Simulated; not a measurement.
Run report: SnSe, geometry relaxation

The run: geometry relaxation of SnSe (Fm-3m, 2 atoms in the cell). Method and program: DFT PBEsol, scalar-relativistic, plane waves, PAW, no spin polarisation.

The structure derives from an entry of the Crystallography Open Database. It belongs to a series of runs on one base structure; here: relaxed at -1 GPa.

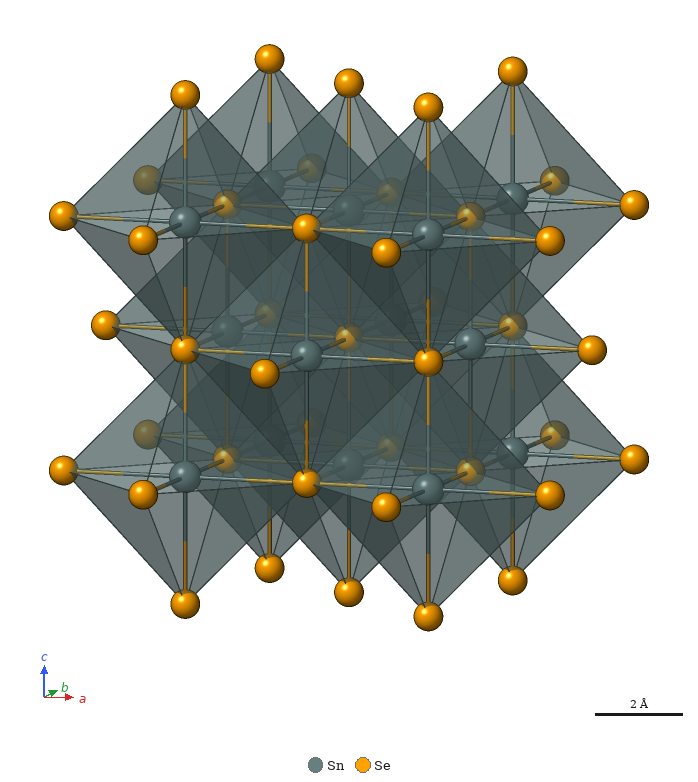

Figure 1. The input geometry (polyhedral view of the cell 4 times as large as that of the calculation, set on its symmetry axes, seen slightly off an axis; polyhedra are completed across the faces of the cell).

**Input**
```yaml
crystal:
  lattice:
    - [0.0, 2.9727546651, 2.9727546651]
    - [2.9727546651, 0.0, 2.9727546651]
    - [2.9727546651, 2.9727546651, 0.0]
  atoms:
    - { symbol: Sn, position: [0.0, 0.0, 0.0] }
    - { symbol: Se, position: [0.5, 0.5, 0.5] }
basis:
  ecutwfc: 420
kpoints:
  mp_grid: { grid: [8, 8, 8] }
hamiltonian:
  xc: pbesol
scf:
  occupations: { method: fixed }
output:
  forces: true
  stress: true
  eigenvalues: true
relax:
  adjacent_minimum: "off"
  f_tol: 0.001
  max_steps: 60
  cell: { stress_tol: 0.02, p_target: -1.0 }
```

Command:
```bash
dft run input.yaml --threads 1 --pin off --max-ram 3072MiB --backend cpu --events-out ev --progress --plain --runs-dir out
```

**Log**
```
Engine: dft, aarch64-unknown-linux-gnu
Pseudopotentials: kind: paw
Pseudopotential: Sn, paw, valence charge 14, recommended cutoff 420 eV (normal), Sn.paw
Pseudopotential: Se, paw, valence charge 16, recommended cutoff 420 eV (normal), Se.paw
Functional definition: PBEsol
  exchange = pbesol_x
  correlation = pbesol_c
Crystal: 2 atoms, lattice volume = 52.542 Å³
Basis set: ecut = 420 eV, 965 PW (Γ), exchange–correlation on 60×60×60 points (8 copies of the dense FFT grid, shifted against one another)
Bands: 19, of which v1, the nominal top of the filled ones, is band 15 counted from 1 (14 counted from 0)
Symmetry: 48 space group operations
Space group: Fm-3m (ITA 225), of the structure as read, at distance tolerance 3.7e-5 Å
k-points: 29 of 512
Non-local potential: Sn, projectors of the file, l = 0: 2, l = 1: 2, l = 2: 2, l = 3: 2
Non-local potential: Se, projectors of the file, l = 0: 2, l = 1: 2, l = 2: 3, l = 3: 1
PAW form: soft (Blöchl's): semilocal exchange-correlation on the pseudo side does not see the compensation charge
PAW frozen core: Sn, regenerated for the run's functional, and the local potential with it (the file was generated under x = pbe(κ = 0.804, μ = 0.2195149727645171), c = pbe(β = 0.06672455060314922))
PAW frozen core: Se, regenerated for the run's functional, and the local potential with it (the file was generated under x = pbe(κ = 0.804, μ = 0.2195149727645171), c = pbe(β = 0.06672455060314922))
PAW one-centre angular grid: Sn, 590 points (default); XC on 64 Gauss nodes
PAW one-centre angular grid: Se, 590 points (default); XC on 64 Gauss nodes
Initial density: superposition of atomic densities (neutral atoms: chi_scale 0, normalization atom), corrected by the library's trained network
Initial wavefunctions: pseudopotential atomic-orbital guess
Functional: x = pbesol(κ = 0.804, μ = 0.12345679012345678), c = pbesol(β = 0.046)
SCF iter   1: F=—  HF=-11374.866211 eV  |F-HF|=—  |Δ(HF+E_count)|=         —  Δρ=2.78e-3  dr2=6.15e-3  ethr=1.77e-3  ⟨swp⟩=5.0  Hψ=2275  notcnv=0  defer=44
preconditioner: auto → none  [insulator: Δε(μ)=0.758 eV  Ē_g=17.408 eV  n_scr=14 (ndim 8)  ℏωp=22.9 eV  f_vac=0.011  ε∞_Penn≈2.7]
SCF iter   2: F=—  HF=-11374.862955 eV  |F-HF|=—  |Δ(HF+E_count)|=   3.26e-3  Δρ=1.05e-3  dr2=5.45e-4  ethr=2.05e-5  ⟨swp⟩=2.1  Hψ=994  notcnv=0  defer=51
SCF iter   3: F=—  HF=-11374.862780 eV  |F-HF|=—  |Δ(HF+E_count)|=   1.74e-4  Δρ=3.35e-4  dr2=5.13e-5  ethr=1.82e-6  ⟨swp⟩=2.2  Hψ=963  notcnv=0  defer=50
SCF iter   4: F=—  HF=-11374.862780 eV  |F-HF|=—  |Δ(HF+E_count)|=   7.59e-7  Δρ=1.52e-4  dr2=7.30e-6  ethr=1.71e-7  ⟨swp⟩=2.2  Hψ=941  notcnv=0  defer=28
SCF iter   5: F=—  HF=-11374.862783 eV  |F-HF|=—  |Δ(HF+E_count)|=   3.42e-6  Δρ=2.93e-5  dr2=2.75e-7  ethr=2.43e-8  ⟨swp⟩=2.6  Hψ=973  notcnv=0  defer=35
SCF iter   6: F=-11374.862783 eV  HF=-11374.862783 eV  |F-HF|=4.24e-8  |Δ(HF+E_count)|=   1.58e-7  Δρ=4.54e-6  dr2=9.65e-9  ethr=3.33e-10  ⟨swp⟩=6.8  Hψ=2872  notcnv=0
SCF 1 converged in 6 iterations: F = -11374.862783 eV  dr2 = 9.65e-9
  greatest PAW one-centre occupation: 1.000 electrons in one spin orbital (limit 2), on the Se atom at site 1 (counted from 0), in its partial waves of l = 2
relax step   1: F+E_penalty+E_count = -11374.86278287 eV  Δ(F+E_penalty+E_count) = +0.000e0 eV  max|allowed force component| = 1.167e-30 eV/Å  Δτ_max = 0.0000 Å  P = -0.002 GPa  Ω = 52.542 Å³  (6 SCF iters, dr2 threshold 1.00e-7 eV, accepted)
Crystal: 2 atoms, lattice volume = 53.997 Å³
Basis set: ecut = 420 eV, 1067 PW (Γ), exchange–correlation on 60×60×60 points (8 copies of the dense FFT grid, shifted against one another)
Initial density: handed on by an earlier stage of this run
Initial wavefunctions: those handed on with the density
iter 1 solved again at ethr=4.47e-6 eV; its pass at ethr=3.10e-3 eV (dr2=1.34e-3 eV) is discarded
SCF iter   1: F=—  HF=-11374.856172 eV  |F-HF|=—  |Δ(HF+E_count)|=         —  Δρ=1.03e-3  dr2=1.25e-3  ethr=4.47e-6  ⟨swp⟩=2.1  Hψ=3057  notcnv=0  defer=47
preconditioner: auto → none  [insulator: Δε(μ)=0.687 eV  Ē_g=17.331 eV  n_scr=14 (ndim 8)  ℏωp=22.6 eV  f_vac=0.012  ε∞_Penn≈2.7]
SCF iter   2: F=—  HF=-11374.855841 eV  |F-HF|=—  |Δ(HF+E_count)|=   3.31e-4  Δρ=4.55e-4  dr2=1.70e-4  ethr=4.17e-6  ⟨swp⟩=2.3  Hψ=759  notcnv=0  defer=50
SCF iter   3: F=—  HF=-11374.855799 eV  |F-HF|=—  |Δ(HF+E_count)|=   4.13e-5  Δρ=1.78e-4  dr2=1.99e-5  ethr=5.66e-7  ⟨swp⟩=2.1  Hψ=916  notcnv=0  defer=14
SCF iter   4: F=—  HF=-11374.855799 eV  |F-HF|=—  |Δ(HF+E_count)|=   1.63e-7  Δρ=3.90e-5  dr2=9.66e-7  ethr=6.64e-8  ⟨swp⟩=2.2  Hψ=855  notcnv=0  defer=5
SCF iter   5: F=-11374.855799 eV  HF=-11374.855799 eV  |F-HF|=7.44e-9  |Δ(HF+E_count)|=   1.47e-7  Δρ=9.28e-6  dr2=2.10e-8  ethr=6.67e-10  ⟨swp⟩=7.5  Hψ=2933  notcnv=0
SCF 2 converged in 5 iterations: F = -11374.855799 eV  dr2 = 2.10e-8
relax step   2: F+E_penalty+E_count = -11374.85579905 eV  Δ(F+E_penalty+E_count) = +6.984e-3 eV  max|allowed force component| = 7.396e-31 eV/Å  Δτ_max = 0.0000 Å  P = -1.448 GPa  Ω = 53.997 Å³  energy of the carried Pulay correction = -2.385e-4 eV  (5 SCF iters, dr2 threshold 2.00e-7 eV, accepted)
Crystal: 2 atoms, lattice volume = 53.538 Å³
Basis set: ecut = 420 eV, 1037 PW (Γ), exchange–correlation on 60×60×60 points (8 copies of the dense FFT grid, shifted against one another)
iter 1 solved again at ethr=6.88e-7 eV; its pass at ethr=3.10e-3 eV (dr2=2.07e-4 eV) is discarded
SCF iter   1: F=—  HF=-11374.859441 eV  |F-HF|=—  |Δ(HF+E_count)|=         —  Δρ=3.16e-4  dr2=1.18e-4  ethr=6.88e-7  ⟨swp⟩=2.4  Hψ=2770  notcnv=0  defer=51
preconditioner: auto → none  [insulator: Δε(μ)=0.724 eV  Ē_g=17.380 eV  n_scr=14 (ndim 8)  ℏωp=22.7 eV  f_vac=0.009  ε∞_Penn≈2.7]
SCF iter   2: F=—  HF=-11374.859411 eV  |F-HF|=—  |Δ(HF+E_count)|=   3.05e-5  Δρ=1.42e-4  dr2=1.58e-5  ethr=3.94e-7  ⟨swp⟩=2.0  Hψ=741  notcnv=0  defer=47
SCF iter   3: F=—  HF=-11374.859406 eV  |F-HF|=—  |Δ(HF+E_count)|=   4.50e-6  Δρ=5.40e-5  dr2=1.83e-6  ethr=5.28e-8  ⟨swp⟩=2.1  Hψ=974  notcnv=0  defer=41
SCF iter   4: F=-11374.859406 eV  HF=-11374.859406 eV  |F-HF|=2.69e-8  |Δ(HF+E_count)|=   1.26e-7  Δρ=1.02e-5  dr2=7.13e-8  ethr=6.67e-10  ⟨swp⟩=6.5  Hψ=2968  notcnv=0
SCF 3 converged in 4 iterations: F = -11374.859406 eV  dr2 = 7.13e-8
relax step   3: F+E_penalty+E_count = -11374.85940620 eV  Δ(F+E_penalty+E_count) = -3.607e-3 eV  max|allowed force component| = 2.892e-30 eV/Å  Δτ_max = 0.0000 Å  P = -1.014 GPa  Ω = 53.538 Å³  energy of the carried Pulay correction = -1.639e-4 eV  (4 SCF iters, dr2 threshold 2.00e-7 eV, accepted)
Initial wavefunctions: pseudopotential atomic-orbital guess (no wavefunctions were taken with the density)
iter 1 solved again at ethr=9.11e-8 eV; its pass at ethr=3.10e-3 eV (dr2=2.73e-5 eV) is discarded
SCF iter   1: F=—  HF=-11374.858990 eV  |F-HF|=—  |Δ(HF+E_count)|=         —  Δρ=4.82e-4  dr2=2.89e-6  ethr=9.11e-8  ⟨swp⟩=3.0  Hψ=3700  notcnv=0  defer=51
preconditioner: auto → none  [insulator: Δε(μ)=0.723 eV  Ē_g=17.376 eV  n_scr=14 (ndim 8)  ℏωp=22.7 eV  f_vac=0.009  ε∞_Penn≈2.7]
SCF iter   2: F=—  HF=-11374.859420 eV  |F-HF|=—  |Δ(HF+E_count)|=   4.30e-4  Δρ=2.41e-4  dr2=6.99e-7  ethr=9.64e-9  ⟨swp⟩=2.0  Hψ=661  notcnv=0  defer=30
SCF iter   3: F=—  HF=-11374.859557 eV  |F-HF|=—  |Δ(HF+E_count)|=   1.38e-4  Δρ=2.93e-5  dr2=2.46e-7  ethr=2.33e-9  ⟨swp⟩=2.0  Hψ=696  notcnv=0  defer=33
SCF iter   4: F=—  HF=-11374.859559 eV  |F-HF|=—  |Δ(HF+E_count)|=   1.34e-6  Δρ=5.69e-6  dr2=8.49e-10  ethr=8.21e-10  ⟨swp⟩=2.3  Hψ=875  notcnv=0  defer=34
SCF iter   5: F=—  HF=-11374.859559 eV  |F-HF|=—  |Δ(HF+E_count)|=   7.32e-8  Δρ=3.07e-7  dr2=3.71e-11  ethr=2.83e-12  ⟨swp⟩=2.2  Hψ=938  notcnv=0  defer=34
SCF iter   6: F=—  HF=-11374.859559 eV  |F-HF|=—  |Δ(HF+E_count)|=  1.02e-10  Δρ=8.65e-8  dr2=6.41e-12  ethr=1.00e-12  ⟨swp⟩=8.3  Hψ=2969  notcnv=0
SCF iter   7: F=-11374.859559 eV  HF=-11374.859559 eV  |F-HF|=0.00e0  |Δ(HF+E_count)|=  3.64e-12  Δρ=2.66e-8  dr2=5.56e-13  ethr=1.00e-12  ⟨swp⟩=4.9  Hψ=2094  notcnv=0
SCF 4 converged in 7 iterations: F = -11374.859559 eV  dr2 = 5.56e-13
relax step   4: F+E_penalty+E_count = -11374.85955881 eV  Δ(F+E_penalty+E_count) = -1.526e-4 eV  max|allowed force component| = 3.024e-30 eV/Å  Δτ_max = 0.0000 Å  P = -1.015 GPa  Ω = 53.538 Å³  stress off target by 1.48e-2 GPa  SCF on the basis re-selected at this cell (its energy is not comparable with the rows above)  (7 SCF iters)
```

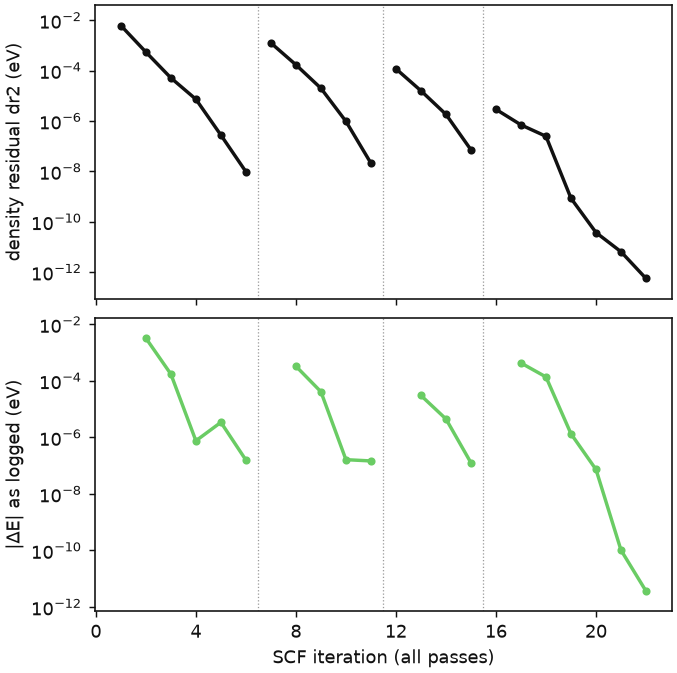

Figure 2. Convergence of the self-consistent field: density residual dr2 and size of the energy change against the SCF iteration. The dotted lines part the SCF passes of the relaxation: geometry steps, rejected trials and re-solves on a re-selected basis. The passes take 6, 5, 4 and 7 iterations.

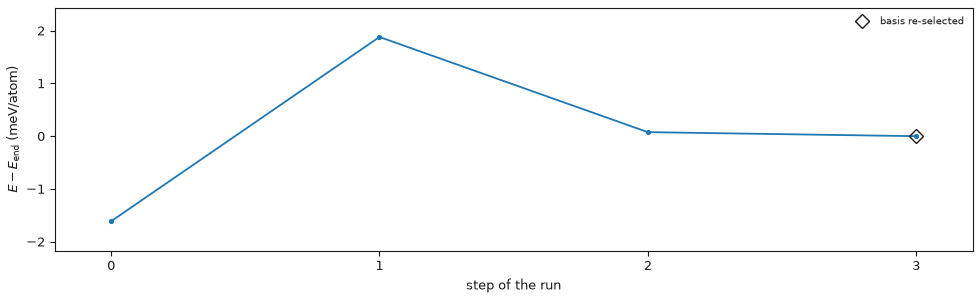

Figure 3. Progress of the relaxation, step by step (the first geometry is step 0 here and step 1 in the log).

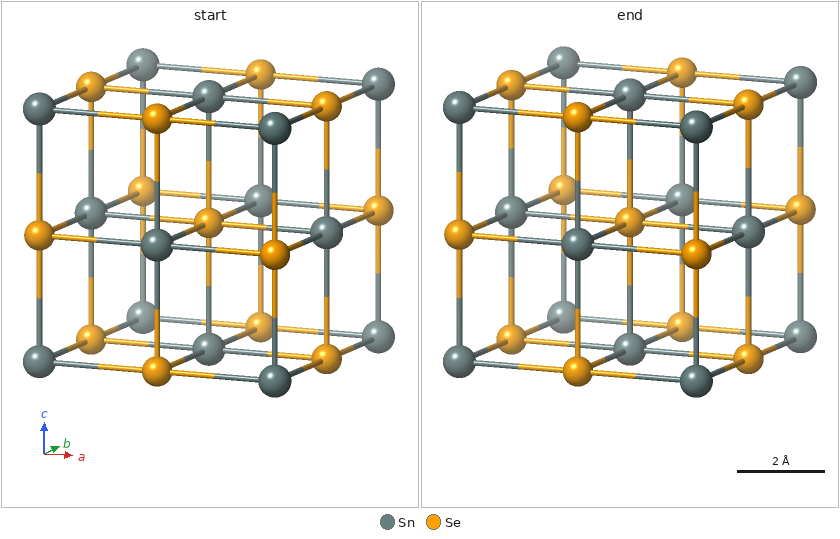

Figure 4. Before (left) and after (right) the relaxation, at one scale (ball-and-stick view of the cell 4 times as large as that of the calculation, set on its symmetry axes, seen slightly off an axis). No atom moves by more than 0.005 Å relative to the cell. The volume changes by +1.9 %, with a = b = c 5.946 → 5.983 Å (+0.6 %). Among the contacts that change: Sn1–Se2 2.973 → 2.991 Å. The space group stays Fm-3m (No. 225). The energy rises by 1.7 meV per atom in 2 geometry steps. With the target pressure of -1 GPa, the enthalpy E + pV changes by −1.4 meV per atom. All forces vanish by symmetry, so only the cell relaxes. Pressure: 0.00 GPa at the start and −1.01 GPa at the end. A last SCF at the same geometry on a re-selected plane-wave basis shifts the energy by −0.1 meV per atom. (Atoms are counted from 1 in the order of the input.)

```
basis re-selected at this cell: Δ(F+E_penalty+E_count) = -1.526e-4 eV, ΔP = -0.000 GPa vs the last step (what re-selecting the basis moved, of the pressure what is left beyond the Pulay correction that the steps carried, after the strain that the cell walked since its last selection, with what the two solves' SCF thresholds leave and, on support functions, any second-order correction that the steps lacked; it is no measure of the basis error at this ecutwfc). This SCF's stress stands 1.48e-2 GPa from its target on what of the cell is left free (relax.cell.stress_tol is 2.00e-2 GPa) and its largest allowed force component is 3.02e-30 eV/Å (relax.f_tol is 1.00e-3 eV/Å): within both
SCF converged after 7 iterations
Free energy (F): -11374.859559 eV
Harris-Foulkes:  -11374.859559 eV  (|F-HF|=0.00e0)
Internal energy: -11374.859559 eV  (E = F + TS)
E sigma→0 (E₀):  -11374.859559 eV
Fermi energy:    9.104151 eV
--- Per-component energies (eV) ---
  E_band       = -473.514891
  E_kinetic    = 303.677767
  E_local      = -3297.326485  (includes V_loc(G=0)·N_el)
  E_nonlocal   = -623.591916
  E_hartree    = 1735.271921
  E_xc         = -483.397305
  E_vxc        = -195.659535  (∫ρ·V_xc dr)
  E_paw        = -5929.376194  (= ΣΔE_a)
  E_vpaw       = -131.157950  (= ΣTr[D̂ρ^β])
  E_aug_tail   = -0.000631  (compensation charges beyond the density's cutoff)
  E_ewald      = -3081.410006
  E_core_change = 1.293290  (= ΣΔE_core)
  E_smearing   = -0.000000  (= −TS)
  E_closure    = -0.000000  (closes the sum)
  Σ components = -11374.859559   (vs F -11374.859559, Δ=0.00e0)
--- Forces (eV/Å), atoms counted from 1 ---
  atom   1  Sn    -0.00000000    -0.00000000     0.00000000
  atom   2  Se    -0.00000000     0.00000000     0.00000000
  max |Σ_I F_I| component: 1.50e-29 eV/Å
--- Stress (GPa, compression-positive) ---
       -1.014752      -0.000000      -0.000000
       -0.000000      -1.014752      -0.000000
       -0.000000       0.000000      -1.014752
  P = ⅓ Tr σ = -1.0148 GPa (-10.148 kbar)
--- Band table (eV; the first three rows and the last of 29) ---
  k-point 0: bands = ["-38.5745", "-38.5745", "-38.5727", "-38.5727", "-38.5727", "-12.3077", "-12.3077", "-12.3072", "-12.3072", "-12.3072", "-4.8071", "4.1500", "6.9661", "6.9661", "6.9661", "13.5588", "13.5588", "13.5588", "14.9901"]
  k-point 1: bands = ["-38.5745", "-38.5745", "-38.5727", "-38.5727", "-38.5727", "-12.3089", "-12.3089", "-12.3068", "-12.3052", "-12.3052", "-4.6934", "3.5355", "6.9855", "6.9855", "7.4486", "12.6492", "12.8016", "12.8016", "14.9582"]
  k-point 2: bands = ["-38.5745", "-38.5745", "-38.5727", "-38.5727", "-38.5727", "-12.3122", "-12.3122", "-12.3059", "-12.3002", "-12.3002", "-4.3865", "2.4056", "7.0521", "7.0521", "8.2083", "11.3385", "11.6244", "11.6244", "15.2503"]
  k-point 28: bands = ["-38.5745", "-38.5744", "-38.5726", "-38.5726", "-38.5725", "-12.3298", "-12.3068", "-12.3014", "-12.3014", "-12.2879", "-3.5022", "2.2138", "4.3602", "4.3602", "8.4024", "10.6677", "13.9474", "13.9474", "16.4388"]
--- Relaxed structure (3 steps of the walk, 3 accepted, 1 SCFs on fresh bases) ---
  F+E_penalty+E_count = -11374.85955881 eV   max|allowed force component| = 3.024e-30 eV/Å   (the final SCF, on the basis selected at the relaxed cell)
  cell:  # Å, volume = 53.5378 Å³
    - [-2.8024546180925743e-34, 2.9914168517812723, 2.9914168517812723]
    - [2.9914168517812723, -1.2738430082238982e-35, 2.9914168517812723]
    - [2.9914168517812723, 2.9914168517812723, -8.916901057567281e-35]
  atoms:
    - { symbol: Sn, position: [5.3988364366736155e-36, -6.073690991257396e-36, -6.073690991257396e-36] }
    - { symbol: Se, position: [0.49999999999999994, 0.49999999999999994, 0.49999999999999994] }
```

**Trajectory as extended XYZ (Å, eV, eV/Å), 4 frames, from step=1 to step=4**
```
2
Lattice="0.0000 2.9728 2.9728 2.9728 0.0000 2.9728 2.9728 2.9728 0.0000" Properties=species:S:1:pos:R:3:forces:R:3 step=1 energy=-11374.86278 pressure_GPa=-0.00
Sn    0.0000    0.0000    0.0000    0.0000   0.0000   0.0000
Se    2.9728    2.9728    2.9728    0.0000   0.0000   0.0000
2
Lattice="0.0000 2.9999 2.9999 2.9999 0.0000 2.9999 2.9999 2.9999 0.0000" Properties=species:S:1:pos:R:3:forces:R:3 step=2 energy=-11374.85580 pressure_GPa=-1.45
Sn    0.0000    0.0000    0.0000    0.0000   0.0000   0.0000
Se    2.9999    2.9999    2.9999    0.0000   0.0000   0.0000
2
Lattice="0.0000 2.9914 2.9914 2.9914 0.0000 2.9914 2.9914 2.9914 0.0000" Properties=species:S:1:pos:R:3:forces:R:3 step=3 energy=-11374.85941 pressure_GPa=-1.01
Sn    0.0000    0.0000    0.0000    0.0000   0.0000   0.0000
Se    2.9914    2.9914    2.9914    0.0000   0.0000   0.0000
2
Lattice="0.0000 2.9914 2.9914 2.9914 0.0000 2.9914 2.9914 2.9914 0.0000" Properties=species:S:1:pos:R:3:forces:R:3 step=4 energy=-11374.85956 pressure_GPa=-1.01
Sn    0.0000    0.0000    0.0000    0.0000   0.0000   0.0000
Se    2.9914    2.9914    2.9914    0.0000   0.0000   0.0000
```

**Key numbers**

```tsv
quantity	value
outcome	converged
space group (tolerance 0.01 Å)	Fm-3m (225)
electrons treated	30
free energy	−11374.8596 eV
Fermi energy	9.104 eV
gap on the k-point mesh	0.72 eV
pressure	−1.01 GPa
final volume	53.54 Å³
largest force (length of the vector) at the end	under 0.001 eV/Å
final cell	a = 4.231 Å, b = 4.231 Å, c = 4.231 Å, α = 60.00°, β = 60.00°, γ = 60.00°
hardware	1 thread of Arm Neoverse V1, 112 GiB of memory available, shared host
wall time	8.2 s
peak memory	0.33 GiB
```
